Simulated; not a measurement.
# Run report: BN, single-point calculation

The run: single-point calculation of BN (R3m, 2 atoms in the cell). Method and program: DFT PBE+D3(BJ), scalar-relativistic, plane waves, PAW, PAW set soft_1, no spin polarisation.

The structure derives from a Materials Project entry. Figures and captions count atoms from 1; the log counts them from 0 in places.

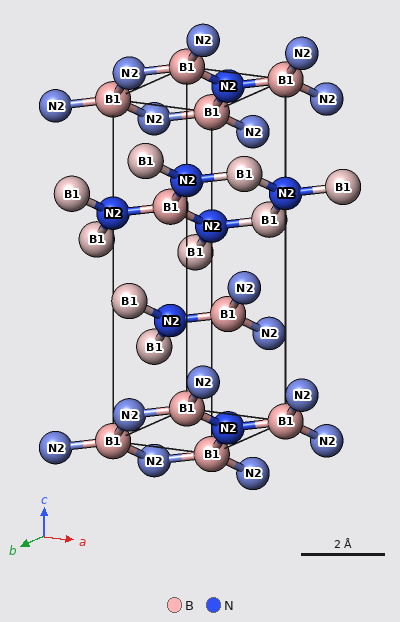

Fig. 1: The input geometry (ball-and-stick view of the cell 3 times as large as that of the calculation, set on its symmetry axes, seen at an oblique angle; neighbours outside the cell are drawn fainter; atoms are numbered from 1 in the order of the input).

Input file:
```yaml
crystal:
  lattice:
    - [1.2403, 0.7160875389, 3.0978333333]
    - [-1.2403, 0.7160875389, 3.0978333333]
    - [0.0, -1.4321750778, 3.0978333333]
  atoms:
    - { symbol: B, position: [0.9996948958, 0.9996948958, 0.9996948958] }
    - { symbol: "N", position: [0.3327381042, 0.3327381042, 0.3327381042] }
basis:
  ecutwfc: 520.0
kpoints:
  mp_grid: { grid: [12, 12, 12] }
hamiltonian:
  xc: pbe
  pseudopotentials: { kind: paw, paw: { folder: soft_1 } }
  dispersion: d3bj
scf:
  occupations: { method: gaussian, width: 0.05 }
output:
  forces: true
  stress: true
  eigenvalues: true
  write_density: true
  write_potential: true
  elf: true
  volumetric_format: npy
```

Run as:
```bash
dft run input.yaml --threads 1 --pin off --max-ram 2048MiB --backend cpu --events-out ev --progress --plain --runs-dir out
```

Log:
```
Engine: dft, x86_64-unknown-linux-gnu
Pseudopotentials: kind: paw
Pseudopotential: B, paw, valence charge 3, recommended cutoff 420 eV (normal), [file]
Pseudopotential: N, paw, valence charge 5, recommended cutoff 420 eV (normal), [file]
Functional definition: PBE
  parameter kappa = 0.804
  parameter beta = 0.06672455060314922
  exchange = pbe_x(kappa = kappa, mu = beta*pi^2/3)
  correlation = pbe_c(beta = beta)
Crystal: 2 atoms, lattice volume = 16.508 Å³
Basis set: ecut = 520 eV, 431 PW (Γ), exchange–correlation on 54×54×54 points (8 copies of the dense FFT grid, shifted against one another)
Bands: 8, of which v1, the nominal top of the filled ones, is band 4 counted from 1 (3 counted from 0)
Symmetry: 6 space group operations
Space group: R3m (ITA 160), of the structure as read, at distance tolerance 2.5e-5 Å
k-points: 189 of 1728 (time reversal used)
Non-local potential: B, projectors of the file, l = 0: 2, l = 1: 2, l = 2: 1
Non-local potential: N, projectors of the file, l = 0: 2, l = 1: 2, l = 2: 1
PAW form: soft (Blöchl's): semilocal exchange-correlation on the pseudo side does not see the compensation charge
PAW one-centre angular grid: B, 110 points (default); XC on 64 Gauss nodes
PAW one-centre angular grid: N, 110 points (default); XC on 64 Gauss nodes
Initial density: superposition of atomic densities (chi_scale 0.1, normalization cell, long waves kept (reshape's long-wave potential 0.00 eV rms))
Initial wavefunctions: pseudopotential atomic-orbital guess
Functional: x = pbe(κ = 0.804, μ = 0.2195149727645171), c = pbe(β = 0.06672455060314922)
SCF iter   1: F=—  HF=-544.056663 eV  |F-HF|=—  |Δ(HF+E_count)|=         —  Δρ=1.56e-1  dr2=3.87e0  ethr=3.10e-3  ⟨swp⟩=4.2  Hψ=10189  notcnv=0
preconditioner: auto → none  [insulator: Δε(μ)=5.583 eV  Ē_g=20.232 eV  σ=0.050 eV  W_gap=1.00  n_scr=2 (ndim 8)  ℏωp=25.8 eV  f_vac=0.000  D(μ)=0.00/eV (n_scr^D=0)  ε∞_Penn≈2.6]
SCF iter   2: F=—  HF=-542.801576 eV  |F-HF|=—  |Δ(HF+E_count)|=    1.26e0  Δρ=7.20e-2  dr2=4.56e-1  ethr=3.10e-3  ⟨swp⟩=3.0  Hψ=5089  notcnv=0
SCF iter   3: F=—  HF=-542.683876 eV  |F-HF|=—  |Δ(HF+E_count)|=   1.18e-1  Δρ=2.42e-2  dr2=5.50e-2  ethr=3.10e-3  ⟨swp⟩=2.3  Hψ=3405  notcnv=0
SCF iter   4: F=—  HF=-542.678095 eV  |F-HF|=—  |Δ(HF+E_count)|=   5.78e-3  Δρ=9.88e-3  dr2=9.52e-3  ethr=6.87e-4  ⟨swp⟩=1.6  Hψ=2522  notcnv=0
SCF iter   5: F=—  HF=-542.677110 eV  |F-HF|=—  |Δ(HF+E_count)|=   9.84e-4  Δρ=1.82e-3  dr2=3.26e-4  ethr=1.19e-4  ⟨swp⟩=3.0  Hψ=3037  notcnv=0
SCF iter   6: F=—  HF=-542.677117 eV  |F-HF|=—  |Δ(HF+E_count)|=   6.67e-6  Δρ=2.22e-4  dr2=4.92e-6  ethr=4.07e-6  ⟨swp⟩=2.1  Hψ=2247  notcnv=0
SCF iter   7: F=—  HF=-542.677116 eV  |F-HF|=—  |Δ(HF+E_count)|=   5.96e-7  Δρ=1.14e-5  dr2=1.47e-8  ethr=1.25e-9  ⟨swp⟩=6.9  Hψ=10508  notcnv=0
SCF iter   8: F=-542.677116 eV  HF=-542.677116 eV  |F-HF|=5.80e-11  |Δ(HF+E_count)|=  9.66e-10  Δρ=7.76e-7  dr2=9.96e-11  ethr=1.84e-10  ⟨swp⟩=4.7  Hψ=7143  notcnv=0
SCF 1 converged in 8 iterations: F = -542.677116 eV  dr2 = 9.96e-11
  greatest PAW one-centre occupation: 0.804 electrons in one spin orbital (limit 2), on the N atom at site 1 (counted from 0), in its partial waves of l = 0
```

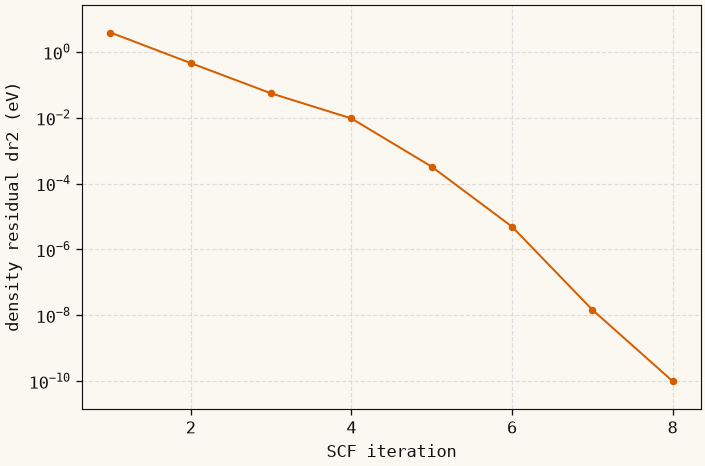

Fig. 2: Convergence of the self-consistent field: density residual dr2 against the SCF iteration. The residual falls at every step.

```
SCF converged after 8 iterations
Free energy (F): -542.677116 eV
Harris-Foulkes:  -542.677116 eV  (|F-HF|=5.80e-11)
Internal energy: -542.677116 eV  (E = F + TS)
E sigma→0 (E₀):  -542.677116 eV
Fermi energy:    7.740337 eV
--- Per-component energies (eV) ---
  E_band       = -12.153630
  E_kinetic    = 183.043779
  E_local      = -298.474643  (includes V_loc(G=0)·N_el)
  E_nonlocal   = 43.351847
  E_hartree    = 98.987238
  E_xc         = -92.427977
  E_vxc        = -114.041652  (∫ρ·V_xc dr)
  E_paw        = -207.232472  (= ΣΔE_a)
  E_vpaw       = -24.007355  (= ΣTr[D̂ρ^β])
  E_aug_tail   = -0.000033  (compensation charges beyond the density's cutoff)
  E_ewald      = -269.612036
  E_disp       = -0.312818  (pairwise vdW)
  E_smearing   = -0.000000  (= −TS)
  E_closure    = -0.000000  (closes the sum)
  Σ components = -542.677116   (vs F -542.677116, Δ=0.00e0)
--- Forces (eV/Å), atoms counted from 1 ---
  atom   1  B      0.00000000    -0.00000000     0.03511604
  atom   2  N      0.00000000     0.00000000    -0.03508800
  max |Σ_I F_I| component: 2.80e-5 eV/Å
--- Stress (GPa, compression-positive) ---
       11.858612       0.000000       0.000000
        0.000000      11.858612       0.000000
        0.000000       0.000000       2.620789
  P = ⅓ Tr σ = 8.7793 GPa (87.793 kbar)
--- Band table (eV; the first three rows and the last of 189) ---
  k-point 0: bands = ["-12.3902", "1.8656", "4.4132", "4.4132", "11.4163", "17.6052", "17.6052", "19.2211"]
  k-point 1: bands = ["-12.2468", "2.0025", "3.8366", "4.1508", "11.7124", "17.5365", "18.2105", "18.7235"]
  k-point 2: bands = ["-11.8246", "2.3094", "2.4876", "3.5119", "12.4731", "17.2357", "17.6049", "19.8572"]
  k-point 188: bands = ["-11.9090", "-1.0107", "4.3752", "4.3752", "16.8233", "17.4720", "17.4720", "18.7752"]
```

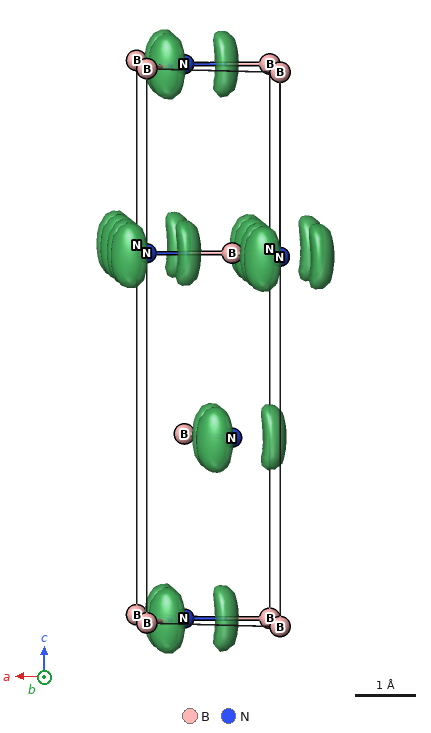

Fig. 3: Isosurface of the electron localisation function at 0.85 (green), seen at an oblique angle. Only the valence region is drawn (cores and ρ < 0.01 e/Å³ removed). Sticks mark near contacts. The outline is the cell set on symmetry axes. The ELF exceeds this value in nine regions between bonded B–N atoms (shared pairs), counted in one cell of 6 atoms.  Values along the shortest contacts: B–N (1.43 Å): the ELF peaks at about 0.95 between the atoms (a shared but strongly polarised pair). In a PAW calculation such maps are meaningful between the atoms, not at the nuclei.

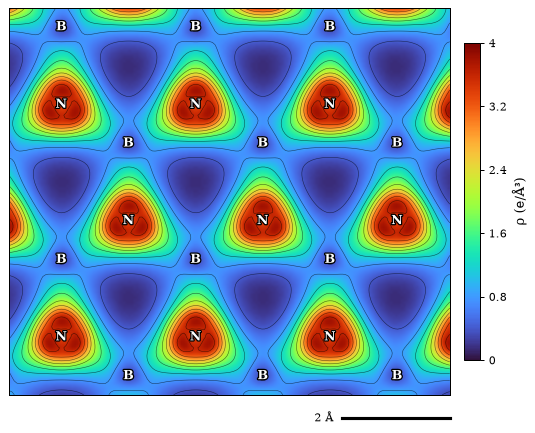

Fig. 4: Valence pseudo-density on the (001) plane of the conventional cell. B–N (1.43 Å): the density is about 1.9 e/Å³ at the midpoint. Away from the nuclei the density in this plane falls to 0.15 e/Å³ at its lowest.

Key numbers:

```json
{"quantity": "outcome", "value": "converged"}
{"quantity": "space group (tolerance 0.01 Å)", "value": "R3m (160)"}
{"quantity": "electrons treated", "value": "8"}
{"quantity": "free energy", "value": "−542.6771 eV"}
{"quantity": "Fermi energy", "value": "7.740 eV"}
{"quantity": "gap on the k-point mesh", "value": "4.10 eV"}
{"quantity": "pressure", "value": "8.78 GPa"}
{"quantity": "largest force (length of the vector)", "value": "0.035 eV/Å"}
{"quantity": "hardware", "value": "1 thread of Intel Xeon @ 2.90GHz (Ice Lake), 32 GiB of memory available, shared host"}
{"quantity": "wall time", "value": "5.7 s"}
{"quantity": "peak memory", "value": "0.39 GiB"}
```
